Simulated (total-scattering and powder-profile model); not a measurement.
# How small crystallites broaden the lines of InCu₆ClO₈

InCu₆ClO₈, cubic, space group Fm3̄m (No. 225), a = 9.225 Å (computed by DFT). The lines were simulated for Cu Kα₁ and Kα₂ radiation with everything equal but the crystallites: large ones, ones of 30 nm and 5 nm, and ones with a microstrain of 0.2 %. The left panel shows the shape that the simulation gives one line, without its neighbours; the right one shows the widths of all lines. All widths are those of the Kα₁ line alone; the Kα₂ line beside it widens the peak that is measured.

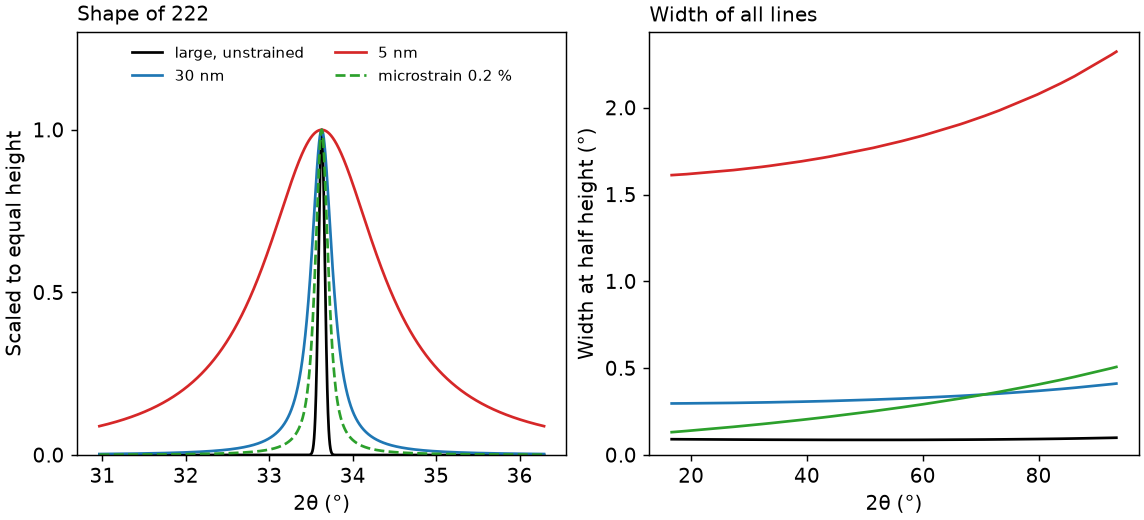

(222) at 33.6° is 0.088° wide for large, unstrained crystallites, which is the instrument's share, and 1.665° for crystallites of 5 nm. Scherrer's formula D = 0.9λ/(β cos θ), with the difference of 1.577° as β, gives 5.3 nm, close to the 5 nm put in. Microstrain, a spread of the lattice constants, broadens lines by 4ε tan θ and so acts most at high angles (0.132° to 0.507° wide over this range at 0.2 %), while the size broadens them by 1/cos θ, nearly evenly at low angles. That difference tells the two apart. Whether InCu₆ClO₈ takes this structure at room conditions isn't tested here.
